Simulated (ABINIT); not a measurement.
**A GW chain in ABINIT: TePb (Fm-3m)**

How does a plane-wave GW calculation on TePb (Fm-3m) run from the first input to the gap?

Program: ABINIT 10.8.3. Level of theory: PBE and many-body steps on it, plane waves. Results are calculated unless marked as measured.

**Experimental background.**

- Gap 0.19 eV: direct gap at L; earlier experiment (Expt. column of Table 1); 4 K; bulk crystal (literature value) (quoted in “Electronic band structure of epitaxial PbTe (111) thin films observed by angle-resolved photoemission spectroscopy”, 2017, arxiv:1704.07516).

- Gap 0.37 eV: thermally activated gap from Seebeck maximum; Seebeck coefficient maximum; bulk crystal (Bridgman-grown p-type crystal, maximum near 450-500 K) (“Site-Specific Contributions to the Band Inversion in a Topological Crystalline Insulator”, 2015, arxiv:1506.06328).

- Gap 0.32 eV: direct gap at L; earlier experiment (Expt. column of Table 1); 300 K; bulk crystal (literature value) (quoted in “Electronic band structure of epitaxial PbTe (111) thin films observed by angle-resolved photoemission spectroscopy”, 2017, arxiv:1704.07516).

**1. Starting point**

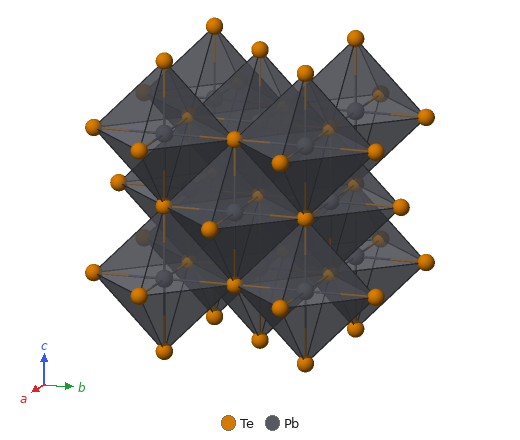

The starting structure, seen slightly off an axis (tellurium orange, lead dark grey). This picture shows the conventional cell, with its axes. Some periodic images of atoms are drawn too.

The cell and positions come from the Crystallography Open Database and are kept as given unless a step says otherwise. Spin-orbit coupling is left out unless a step names it.

**2. Ground state**

This step: ABINIT 10.8.3; DFT, PBE, plane waves, norm-conserving pseudopotentials.

The ground-state density comes first.

File run.abi:

```
acell 3*1.0 Angstrom
rprim 
  -0.000000000000 3.231000000000 3.231000000000
  3.231000000000 0.000000000000 3.231000000000
  3.231000000000 3.231000000000 0.000000000000
ntypat 2
znucl 52 82
natom 2
typat 1 2
xred 
  0.500000000000 0.500000000000 0.500000000000
  0.000000000000 -0.000000000000 -0.000000000000
pp_dirpath "pseudos"
pseudos "Te.upf, Pb.upf"
ecut 39
ngkpt 6 6 6
nshiftk 1
shiftk 0 0 0
kptopt 1
chksymbreak 0
nband 28
occopt 1
tolvrs 1e-10
nstep 60
prtwf 0
optforces 0
optstress 0
indata_prefix "in"
outdata_prefix "out"
tmpdata_prefix "tmp"
```

Launch:

```console
$ OMP_NUM_THREADS=1 mpirun -n 8 abinit run.abi > log
```

Numbers of over 12 decimals in the logs are rounded to 6 here.

The log of the run:

```text
.Version 10.8.3 of ABINIT. v10.8.2 released Aug 2026.

 Symmetries : space group Fm -3 m (#225); Bravais cF (face-center cubic)
================================================================================
 Values of the parameters that define the memory need of the present run
     intxc =       0    ionmov =       0      iscf =       7    lmnmax =       8
     lnmax =       8     mgfft =      50  mpssoang =       4    mqgrid =    3001
     natom =       2  nloc_mem =       1    nspden =       1   nspinor =       1
    nsppol =       1      nsym =      48    n1xccc =    2501    ntypat =       2
    occopt =       1   xclevel =       2
-    mband =          28        mffmem =           1         mkmem =           2
       mpw =        5330          nfft =      125000          nkpt =          16
================================================================================
  Rough estimation (10% accuracy) of disk space for files :
================================================================================

--------------------------------------------------------------------------------
------------- Echo of variables that govern the present computation ------------
--------------------------------------------------------------------------------
 -outvars: echo values of preprocessed input variables --------
            acell      1.8897261259E+00  1.8897261259E+00  1.8897261259E+00 Bohr

      chksymbreak           0
             ecut      3.90000000E+01 Hartree
-          fftalg         312

              ixc     -101130
              kpt      0.00000000E+00  0.00000000E+00  0.00000000E+00
                       1.66666667E-01  0.00000000E+00  0.00000000E+00
                       3.33333333E-01  0.00000000E+00  0.00000000E+00
                       5.00000000E-01  0.00000000E+00  0.00000000E+00
                       1.66666667E-01  1.66666667E-01  0.00000000E+00
                       3.33333333E-01  1.66666667E-01  0.00000000E+00
                       5.00000000E-01  1.66666667E-01  0.00000000E+00
                      -3.33333333E-01  1.66666667E-01  0.00000000E+00
                      -1.66666667E-01  1.66666667E-01  0.00000000E+00
   [... 5 further rows ...]
                      -3.33333333E-01  3.33333333E-01  1.66666667E-01
                      -3.33333333E-01  5.00000000E-01  1.66666667E-01
         kptrlatt        6    0    0      0    6    0      0    0    6
          kptrlen      5.18086259E+01
P           mkmem           2
            natom           2
            nband          28
            ngfft          50      50      50
             nkpt          16
            nstep          60
             nsym          48
           ntypat           2
              occ      2.000000  2.000000  2.000000  2.000000  2.000000  2.000000
                       2.000000  2.000000  2.000000  2.000000  2.000000  2.000000
                       2.000000  2.000000  2.000000  2.000000  2.000000  2.000000
                       2.000000  2.000000  2.000000  2.000000  2.000000  0.000000
                       0.000000  0.000000  0.000000  0.000000
        optforces           0
        optstress           0
            prtwf           0
            rprim     -0.0000000000E+00  3.2310000000E+00  3.2310000000E+00
[...]
spgroup         225

           tolvrs      1.00000000E-10

             xred      5.0000000000E-01  5.0000000000E-01  5.0000000000E-01
[...]
znucl       52.00000   82.00000

================================================================================

 chkinp: Checking input parameters for consistency.

================================================================================
== DATASET  1 ==================================================================
-   mpi_nproc: 8, omp_nthreads: 1 (-1 if OMP is not activated)

--- !DatasetInfo
iteration_state: {dtset: 1, }
dimensions: {natom: 2, nkpt: 16, mband: 28, nsppol: 1, nspinor: 1, nspden: 1, mpw: 5330, }
cutoff_energies: {ecut:  39.0, pawecutdg:  -1.0, }
electrons: {nelect:   4.60000000E+01, charge:   0.00000000E+00, occopt:   1.00000000E+00, tsmear:   1.00000000E-02, }

 Real(R)+Recip(G) space primitive vectors, cartesian coordinates (Bohr,Bohr^-1):
 R(1)=  0.0000000  6.1057051  6.1057051  G(1)= -0.0818906  0.0818906  0.0818906
 R(2)=  6.1057051  0.0000000  6.1057051  G(2)=  0.0818906 -0.0818906  0.0818906
 R(3)=  6.1057051  6.1057051  0.0000000  G(3)=  0.0818906  0.0818906 -0.0818906
 Unit cell volume ucvol=  4.5523692E+02 bohr^3
 Angles (23,13,12)=  6.00000000E+01  6.00000000E+01  6.00000000E+01 degrees

 getcut: wavevector=  0.0000  0.0000  0.0000  ngfft=  50  50  50
         ecut(hartree)=     39.000   => boxcut(ratio)=   2.06061

--- Pseudopotential description ------------------------------------------------
- Te Generated using ONCVPSP code by D. R. Hamann
- 52.00000  24.00000  220131                  znucl, zion, pspdat
12 -101130 3 -1 1294                          pspcod,pspxc,lmax,lloc,mmax
     nproj     2     2     2     2
  pspatm : epsatm=   28.89495404
         --- l  ekb(1:nproj) -->
[...]
pspatm: atomic psp has been read  and splines computed

- Pb Generated using ONCVPSP code by D. R. Hamann
- 82.00000  22.00000  220131                  znucl, zion, pspdat
12 -101130 3 -1 1692                          pspcod,pspxc,lmax,lloc,mmax
     nproj     2     2     2     1
  pspatm : epsatm=   27.21822286
         --- l  ekb(1:nproj) -->
[...]
2    3.424574    0.432546
             3    9.337611
 pspatm: atomic psp has been read  and splines computed

   2.58120614E+03                                ecore*ucvol(ha*bohr**3)
--------------------------------------------------------------------------------

_setup2: Arith. and geom. avg. npw (full set) are    5295.940    5295.913

================================================================================

--- !BeginCycle
iteration_state: {dtset: 1, }
solver: {iscf: 7, nstep: 60, nline: 4, wfoptalg: 0, }
tolerances: {tolvrs: 1.00E-10, }

     iter   Etot(hartree)      deltaE(h)  residm     vres2
 ETOT  1  -489.75513023802    -4.898E+02 4.680E-01 1.026E+02
 ETOT  2  -490.29503621248    -5.399E-01 8.011E-03 3.748E+01
 ETOT  3  -490.30286741249    -7.831E-03 6.513E-04 6.436E-01
 ETOT  4  -490.30296971568    -1.023E-04 2.987E-04 2.769E-02
 ETOT  5  -490.30296999986    -2.842E-07 1.499E-02 8.759E-03
 ETOT  6  -490.30297107644    -1.077E-06 1.814E-03 2.851E-04
 ETOT  7  -490.30297110890    -3.246E-08 2.783E-04 3.583E-06
 ETOT  8  -490.30297110969    -7.878E-10 1.361E-05 2.931E-07
 ETOT  9  -490.30297110977    -7.731E-11 4.248E-06 1.094E-08
 ETOT 10  -490.30297110976     1.017E-11 3.589E-06 6.541E-12

 At SCF step   10       vres2   =  6.54E-12 < tolvrs=  1.00E-10 =>converged.

--- !ResultsGS
iteration_state: {dtset: 1, }
comment   : Summary of ground state results
lattice_vectors:
- [ -0.0000000,   6.1057051,   6.1057051, ]
- [  6.1057051,   0.0000000,   6.1057051, ]
- [  6.1057051,   6.1057051,   0.0000000, ]
lattice_lengths: [   8.63477,    8.63477,    8.63477, ]
lattice_angles: [ 60.000,  60.000,  60.000, ] # degrees, (23, 13, 12)
lattice_volume:   4.5523692E+02
convergence: {deltae:  1.017E-11, res2:  6.541E-12, residm:  3.589E-06, diffor:  0.000E+00, }
etotal    :  -4.90302971E+02
entropy   :   0.00000000E+00
fermie    :   2.65657788E-01
cartesian_stress_tensor: null
pressure_GPa: null
xred      :
- [  5.0000E-01,   5.0000E-01,   5.0000E-01, Te]
- [  0.0000E+00,   0.0000E+00,   0.0000E+00, Pb]
cartesian_forces: null
force_length_stats: {min: null, max: null, mean: null, }

 Integrated electronic density in atomic spheres:
 ------------------------------------------------
 Atom  Sphere_radius  Integrated_density
    1        2.00000         19.93984707
    2        2.00000         18.01506002
================================================================================

 ----iterations are completed or convergence reached----

 Mean square residual over all n,k,spin=   17.908E-09; max=  35.893E-07
 reduced coordinates (array xred) for    2 atoms
       0.500000000000      0.500000000000      0.500000000000
       0.000000000000      0.000000000000      0.000000000000
 rms dE/dt=  0.0000E+00; max dE/dt=  0.0000E+00; dE/dt below (all hartree)
    1       0.000000000000      0.000000000000      0.000000000000
    2       0.000000000000      0.000000000000      0.000000000000

 cartesian coordinates (angstrom) at end:
    1      3.231000     3.231000     3.231000
    2      0.000000     0.000000     0.000000
 length scales=  1.889726125908  1.889726125908  1.889726125908 bohr
              =  1.000000000000  1.000000000000  1.000000000000 angstroms
 prteigrs : about to open file out_EIG
 Fermi (or HOMO) energy (hartree) =   0.26566   Average Vxc (hartree)=  -0.36111
 Eigenvalues (hartree) for nkpt=  16  k points:
 kpt#   1, nband= 28, wtk=  0.00463, kpt=  0.0000  0.0000  0.0000 (reduced coord)
  -5.57534   -4.86605   -3.73818   -3.73818   -3.73818   -2.72304   -2.72304   -2.72304
  -1.06294   -1.06294   -1.06272   -1.06272   -1.06272   -0.34908   -0.34908   -0.34878
  -0.34878   -0.34878   -0.17603    0.05977    0.21621    0.21621    0.21621    0.41558
   0.41558    0.41558    0.47988    0.47988
 prteigrs : prtvol=0 or 1, do not print more k-points.

--- !EnergyTerms
iteration_state     : {dtset: 1, }
comment             : Components of total free energy in Hartree
kinetic             :  1.53508955468973E+02
hartree             :  1.59465928395627E+02
xc                  : -7.01572334167296E+01
Ewald energy        : -2.46110466109424E+02
psp_core            :  5.67002818078489E+00
local_psp           : -4.92244295250950E+02
non_local_psp       : -4.35888378038172E-01
total_energy        : -4.90302971109756E+02
total_energy_eV     : -1.33418235244196E+04
band_energy         : -7.29033197499028E+01

== END DATASET(S) ==============================================================
================================================================================

 -outvars: echo values of variables after computation  --------
           etotal     -4.9030297111E+02
            nband          28
             nkpt          16
          spgroup         225
 [... the other variables as echoed above ...]

 Calculation completed.
```

The job ended after 26 s (8 MPI ranks of Arm Neoverse N1, shared host; peak memory 0.7 GiB; 3.5 min of CPU time).

Numbers from this step:

```yaml
total_energy: -13341.8235 eV
gap: 0.7388 eV
k_of_the_valence_top: 0.5, 0, 0
k_of_the_conduction_bottom: 0.5, 0, 0
least_direct_gap: 0.7388 eV
```

The gap is direct, at (0.500, 0.000, 0.000).

[end of part 1 of 3]

[Paths, hosts, dates, memory and timing lines, banners, echoed tables and standing remarks are left out of the program output.]

[Logs are printed without paths, hosts, clocks, repeated set-up lines and the standing remarks that a program may print on its own settings, such as how far it seeks lower states.]

[Runs of the session that timed out or met a known fault of the program may be left out.]

[Hosts, paths, dates, database ids (printed as entryN), source tags and the programs' standing remarks are cut or masked in the printed files.]

[G0W0 gaps are taken among the corrected bands and points alone; a level outside them can change the order at an edge.]

[Where the unnamed code stands beside ABINIT at settings called matched, ABINIT's density can come from a denser mesh and the files from another edition; pairs whose starting gaps differed by over 0.03 eV were left out, so agreement reads better than it is.]
